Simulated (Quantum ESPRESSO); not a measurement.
# Magnetic state of Sm2O3 from several starts

Aim: find out which collinear order of Sm2O3 costs least.

Program: Quantum ESPRESSO 7.5. Level of theory: PBE; plane waves with SSSP 1.3 efficiency PBE potentials, no spin-orbit coupling. Results are calculated unless marked as measured.

## 1. Set-up

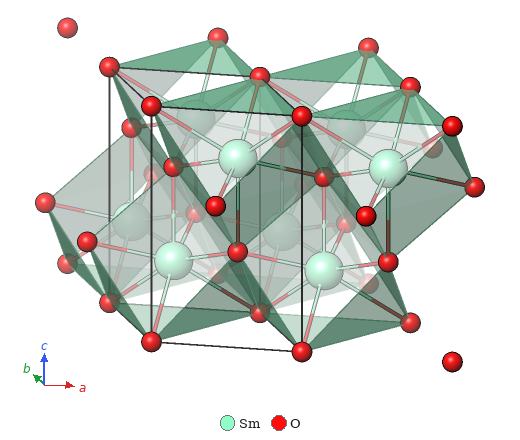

Start, viewed slightly off an axis; samarium green, oxygen red. 2×2×1 cells are drawn. Bonds to atoms that aren't drawn are left out. Some periodic images of atoms are drawn too.

As a file:

```cif
data_structure
_symmetry_space_group_name_H-M 'P 1'
_symmetry_Int_Tables_number 1
_cell_length_a 3.7787
_cell_length_b 3.7787
_cell_length_c 5.9423
_cell_angle_alpha 90.000
_cell_angle_beta 90.000
_cell_angle_gamma 120.000
_cell_volume 73.48
loop_
_atom_site_label
_atom_site_type_symbol
_atom_site_fract_x
_atom_site_fract_y
_atom_site_fract_z
_atom_site_occupancy
Sm1 Sm 0.66667 0.33333 0.75159 1
Sm2 Sm 0.33333 0.66667 0.24841 1
O3 O 0.66667 0.33333 0.35459 1
O4 O 0.33333 0.66667 0.64541 1
O5 O 0.00000 0.00000 0.00000 1
```

The cell comes from Materials Project 2023-11-01, a database of computed structures, and need not be the stable phase.

## 2. Run 1 (ferro ++)

The signs are those of the starting moments on the seeded atoms, the atoms that are given a moment.

ASE passes magmoms on as starting_magnetization. pw.x reads values of 1 or more as Bohr magnetons; where all are smaller, it reads them as fractions of the valence charge.

The input, pw.py:

```python
from ase import Atoms
from ase.calculators.espresso import Espresso, EspressoProfile

atoms = Atoms(['Sm', 'Sm', 'O', 'O', 'O'],
    cell=[[3.77872254, 0.0, 0.0],
         [-1.88936127, 3.27246971, 0.0],
         [0.0, 0.0, 5.94231147]],
    scaled_positions=[[0.66666667, 0.33333333, 0.75159485],
         [0.33333333, 0.66666667, 0.24840515],
         [0.66666667, 0.33333333, 0.35458589],
         [0.33333333, 0.66666667, 0.64541411],
         [0.0, 0.0, 0.0]],
    pbc=True,
    magmoms=[5.0, 5.0, 0.0, 0.0, 0.0])
input_data = {
    'control': {'calculation': 'scf', 'prefix': 'pwscf', 'outdir': './tmp', 'disk_io': 'nowf', 'tprnfor': True, 'tstress': True},
    'system': {'ecutwfc': 55.0, 'ecutrho': 440.0, 'nbnd': 39, 'occupations': 'smearing', 'smearing': 'fd', 'degauss': 0.00367493, 'nspin': 2},
    'electrons': {'conv_thr': 1e-08, 'electron_maxstep': 150, 'mixing_beta': 0.3},
}
atoms.calc = Espresso(
    profile=EspressoProfile(command='mpirun -n 2 pw.x -nk 2', pseudo_dir='pseudo'),
    pseudopotentials={'O': 'O.pbe-n-kjpaw_psl.0.1.UPF', 'Sm': 'Sm.paw.z_16.atompaw.wentzcovitch.v1.2.upf'},
    input_data=input_data,
    kpts=(6, 6, 6),
    koffset=(0, 0, 0))
atoms.get_potential_energy()
energy = atoms.calc.results['free_energy']
print(f'free energy: {energy:.6f} eV')
print('site moments (muB):', atoms.get_magnetic_moments().round(3))
```

The input, espresso.pwi:

```
&CONTROL
   calculation      = 'scf'
   tstress          = .true.
   tprnfor          = .true.
   outdir           = './tmp'
   prefix           = 'pwscf'
   disk_io          = 'nowf'
   pseudo_dir       = 'pseudo'
/
&SYSTEM
   nbnd             = 39
   ecutwfc          = 55.0
   ecutrho          = 440.0
   occupations      = 'smearing'
   degauss          = 0.00367493
   smearing         = 'fd'
   nspin            = 2
   starting_magnetization(1) = 5.0
   starting_magnetization(2) = 0.0
   ntyp             = 2
   nat              = 5
   ibrav            = 0
/
&ELECTRONS
   electron_maxstep = 150
   conv_thr         = 1e-08
   mixing_beta      = 0.3
/
&IONS
/
&CELL
/
&FCP
/
&RISM
/
ATOMIC_SPECIES
Sm  150.36 Sm.paw.z_16.atompaw.wentzcovitch.v1.2.upf
O  15.999 O.pbe-n-kjpaw_psl.0.1.UPF

K_POINTS automatic
6 6 6  0 0 0

CELL_PARAMETERS angstrom
3.77872254000000 0.00000000000000 0.00000000000000
-1.88936127000000 3.27246971000000 0.00000000000000
0.00000000000000 0.00000000000000 5.94231147000000

ATOMIC_POSITIONS angstrom
Sm  1.8893612889 1.0908232258 4.4662106979  
Sm  -0.0000000189 2.1816464842 1.4761007721  
O  1.8893612889 1.0908232258 2.1070598012  
O  -0.0000000189 2.1816464842 3.8352516688  
O  0.0000000000 0.0000000000 0.0000000000
```

Started as:

```
OMP_NUM_THREADS=1 python3 pw.py > pw.log
```

The log of the run:

```text
free energy: -18154.206491 eV
site moments (muB): [ 4.925  4.925 -0.109 -0.109 -0.133]

--- espresso.pwo ---
Program PWSCF v.7.5 starts

Warning: card &CELL ignored
Warning: card &FCP ignored
Warning: card &RISM ignored

     file Sm.paw.z_16.atompaw.wentzcovitch.v1.2.upf: wavefunction(s)  6S 0P 5D 0D 4F 0F renormalized
     file O.pbe-n-kjpaw_psl.0.1.UPF: wavefunction(s)  2P renormalized
     Message from routine setup:
     using ibrav=0 with symmetry is DISCOURAGED, use correct ibrav instead

     K-points division:     npool     =       2
     Subspace diagonalization in iterative solution of the eigenvalue problem:

     G-vector sticks info
     --------------------
     sticks:   dense  smooth     PW     G-vecs:    dense   smooth      PW
     Sum        1531     769    235                77277    27365    4379

     Using Slab Decomposition

     bravais-lattice index     =            0
     lattice parameter (alat)  =       7.1408  a.u.
     unit-cell volume          =     495.8755 (a.u.)^3
     number of atoms/cell      =            5
     number of atomic types    =            2
     number of electrons       =        50.00
     number of Kohn-Sham states=           39
     kinetic-energy cutoff     =      55.0000  Ry
     charge density cutoff     =     440.0000  Ry
     scf convergence threshold =      1.0E-08
     mixing beta               =       0.3000
     number of iterations used =            8  plain     mixing
     Exchange-correlation= SLA  PW   PBX  PBC
                           (   1   4   3   4   0   0   0)

     celldm(1)=   7.140751  celldm(2)=   0.000000  celldm(3)=   0.000000
     celldm(4)=   0.000000  celldm(5)=   0.000000  celldm(6)=   0.000000

     crystal axes: (cart. coord. in units of alat)
               a(1) = (   1.000000   0.000000   0.000000 )
               a(2) = (  -0.500000   0.866025   0.000000 )
               a(3) = (   0.000000   0.000000   1.572572 )

     reciprocal axes: (cart. coord. in units 2 pi/alat)
               b(1) = (  1.000000  0.577350 -0.000000 )
               b(2) = (  0.000000  1.154701  0.000000 )
               b(3) = (  0.000000 -0.000000  0.635901 )

     PseudoPot. # 1 for Sm read from file:
     Sm.paw.z_16.atompaw.wentzcovitch.v1.2.upf
     Pseudo is Projector augmented-wave + core cor, Zval = 16.0
     Generated using ATOMPAW code
     Shape of augmentation charge: BESSEL
     Using radial grid of 1107 points,  8 beta functions with:
                l(1) =   0
                l(2) =   0
                l(3) =   1
                l(4) =   1
                l(5) =   2
                l(6) =   2
                l(7) =   3
                l(8) =   3
     Q(r) pseudized with 0 coefficients

     PseudoPot. # 2 for O  read from file:
     O.pbe-n-kjpaw_psl.0.1.UPF
     Pseudo is Projector augmented-wave + core cor, Zval =  6.0
     Generated using "atomic" code by A. Dal Corso  v.5.0.99 svn rev. 10869
     Shape of augmentation charge: BESSEL
     Using radial grid of 1095 points,  4 beta functions with:
                l(1) =   0
                l(2) =   0
                l(3) =   1
                l(4) =   1
     Q(r) pseudized with 0 coefficients

     atomic species   valence    mass     pseudopotential
     Sm               16.00   150.36000     Sm( 1.00)
     O                 6.00    15.99900     O ( 1.00)

     Starting magnetic structure
     atomic species   magnetization
     Sm              0.312
     O               0.000

     12 Sym. Ops., with inversion, found

   Cartesian axes

     site n.     atom                  positions (alat units)
         1        Sm     tau(   1) = (   0.5000000   0.2886751   1.1819367  )
         2        Sm     tau(   2) = (  -0.0000000   0.5773503   0.3906349  )
         3        O      tau(   3) = (   0.5000000   0.2886751   0.5576117  )
         4        O      tau(   4) = (  -0.0000000   0.5773503   1.0149599  )
         5        O      tau(   5) = (   0.0000000   0.0000000   0.0000000  )

     number of k points=    34  Fermi-Dirac smearing, width (Ry)=  0.0037
                       cart. coord. in units 2pi/alat
        k(    1) = (   0.0000000   0.0000000   0.0000000), wk =   0.0046296
        k(    2) = (   0.0000000   0.0000000   0.1059835), wk =   0.0092593
        k(    3) = (   0.0000000   0.0000000   0.2119670), wk =   0.0092593
        k(    4) = (   0.0000000   0.0000000  -0.3179506), wk =   0.0046296
        k(    5) = (   0.0000000   0.1924501   0.0000000), wk =   0.0277778
        [... 29 further k-points ...]

     Dense  grid:    77277 G-vectors     FFT dimensions: (  48,  48,  75)

     Smooth grid:    27365 G-vectors     FFT dimensions: (  36,  36,  54)

     Generating pointlists ...
     new r_m :   0.2479 (alat units)  1.7703 (a.u.) for type    1
     new r_m :   0.2479 (alat units)  1.7703 (a.u.) for type    2

     Initial potential from superposition of free atoms

     starting charge      49.9888, renormalised to      50.0000
     Starting wfcs are   76 randomized atomic wfcs
     Checking if some PAW data can be deallocated...

     Self-consistent Calculation

     iteration #  1     ecut=    55.00 Ry     beta= 0.30
     Davidson diagonalization with overlap
     ethr =  1.00E-02,  avg # of iterations =  2.1

     total energy              =   -1333.77700507 Ry
     estimated scf accuracy    <       1.78204326 Ry

     total magnetization       =    10.00 Bohr mag/cell
     absolute magnetization    =    10.40 Bohr mag/cell

     iteration #  2     ecut=    55.00 Ry     beta= 0.30
     Davidson diagonalization with overlap
     ethr =  3.56E-03,  avg # of iterations =  2.0

     total energy              =   -1333.90525658 Ry
     estimated scf accuracy    <       1.34257160 Ry

     total magnetization       =    10.08 Bohr mag/cell
     absolute magnetization    =    12.59 Bohr mag/cell

     iteration #  3     ecut=    55.00 Ry     beta= 0.30
     Davidson diagonalization with overlap
     ethr =  2.69E-03,  avg # of iterations =  1.0

     total energy              =   -1334.22953735 Ry
     estimated scf accuracy    <       0.26751154 Ry

     total magnetization       =    10.00 Bohr mag/cell
     absolute magnetization    =    10.63 Bohr mag/cell

     [... further iterations left out ...]

     iteration # 35     ecut=    55.00 Ry     beta= 0.30
     Davidson diagonalization with overlap
     ethr =  3.25E-10,  avg # of iterations =  2.1

     total energy              =   -1334.30967956 Ry
     estimated scf accuracy    <       0.00000013 Ry

     total magnetization       =    10.00 Bohr mag/cell
     absolute magnetization    =    10.72 Bohr mag/cell

     iteration # 36     ecut=    55.00 Ry     beta= 0.30
     Davidson diagonalization with overlap
     ethr =  2.67E-10,  avg # of iterations =  2.4

     total energy              =   -1334.30968117 Ry
     estimated scf accuracy    <       0.00000008 Ry

     total magnetization       =    10.00 Bohr mag/cell
     absolute magnetization    =    10.72 Bohr mag/cell

     iteration # 37     ecut=    55.00 Ry     beta= 0.30
     Davidson diagonalization with overlap
     ethr =  1.55E-10,  avg # of iterations =  3.2

     total energy              =   -1334.30968222 Ry
     estimated scf accuracy    <       0.00000001 Ry

     total magnetization       =    10.00 Bohr mag/cell
     absolute magnetization    =    10.72 Bohr mag/cell

     iteration # 38     ecut=    55.00 Ry     beta= 0.30
     Davidson diagonalization with overlap
     ethr =  2.66E-11,  avg # of iterations =  4.8

     Magnetic moment per site  (integrated on atomic sphere of radius R)
     atom   1 (R=0.248)  charge= 11.5541  magn=  4.9254
     atom   2 (R=0.248)  charge= 11.5541  magn=  4.9254
     atom   3 (R=0.248)  charge=  6.1029  magn= -0.1089
     atom   4 (R=0.248)  charge=  6.1029  magn= -0.1089
     atom   5 (R=0.248)  charge=  5.9311  magn= -0.1334

     End of self-consistent calculation

     [... lines left out ...]
     the Fermi energy is    12.2828 ev

!    total energy              =   -1334.30968311 Ry
     total all-electron energy =     -1660.850360 Ry
     estimated scf accuracy    <          1.7E-09 Ry
     smearing contrib. (-TS)   =      -0.00658069 Ry
     internal energy E=F+TS    =   -1334.30310242 Ry

     The total energy is F=E-TS. E is the sum of the following terms:
     one-electron contribution =     -99.85568675 Ry
     hartree contribution      =      95.27721119 Ry
     xc contribution           =     -59.92939918 Ry
     ewald contribution        =    -343.07442627 Ry
     one-center paw contrib.   =    -926.72080140 Ry

     total magnetization       =    10.00 Bohr mag/cell
     absolute magnetization    =    10.72 Bohr mag/cell

     convergence has been achieved in  38 iterations

     Forces acting on atoms (cartesian axes, Ry/au):

     atom    1 type  1   force =     0.00000000   -0.00000000    0.01733581
     atom    2 type  1   force =    -0.00000000    0.00000000   -0.01733581
     atom    3 type  2   force =     0.00000000   -0.00000000    0.00023587
     atom    4 type  2   force =    -0.00000000    0.00000000   -0.00023587
     atom    5 type  2   force =     0.00000000    0.00000000    0.00000000

     Total force =     0.024519     Total SCF correction =     0.000120

     Computing stress (Cartesian axis) and pressure

          total   stress  (Ry/bohr**3)                   (kbar)     P=       21.57
   0.00016856  -0.00000000   0.00000000           24.80       -0.00        0.00
  -0.00000000   0.00016856   0.00000000           -0.00       24.80        0.00
   0.00000000   0.00000000   0.00010281            0.00        0.00       15.12

=------------------------------------------------------------------------------=
   JOB DONE.
=------------------------------------------------------------------------------=
```

Wall time 5.2 min (2 MPI ranks of Intel Xeon Platinum 8559C (Emerald Rapids), shared host); peak memory 1.1 GiB.

Spin moment in the atom's sphere by atom:

```
atom  spin moment in the atom's sphere (μB)
 Sm1                                   4.93
 Sm2                                   4.93
  O3                                  -0.11
  O4                                  -0.11
  O5                                  -0.13
```

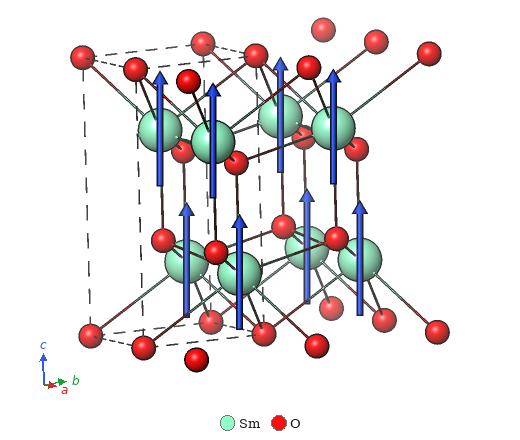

Spin moment in the atom's sphere as arrows, the longest 4.93 μB. Up and down stand for the sign. Arrows give size and sign along the axis of quantisation, drawn up and down the page. Bonds to atoms that aren't drawn are left out. 2×2×1 cells are drawn. Some periodic images of atoms are drawn too.

Numbers from this step:

- smearing term TS: 0.08953 eV
- pressure: 2.157 GPa
- magnetization: 10 μB
- absolute magnetization: 10.72 μB
- final state: ferromagnetic

(Part 1 of 2 ends here.)

[Logs and program files are shortened in this print: banners, set-up blocks, solver, clock and traceback lines can be left out without a mark of their own.]

[Logs are printed without paths, hosts, clocks, repeated set-up lines and the standing remarks that a program may print on its own settings, such as how far it seeks lower states.]

[Hosts, paths, dates, database ids (printed as entryN), source tags and the programs' standing remarks are cut or masked in the printed files.]

[Where a cell is said to come from a database of computed structures, the database is the Materials Project.]
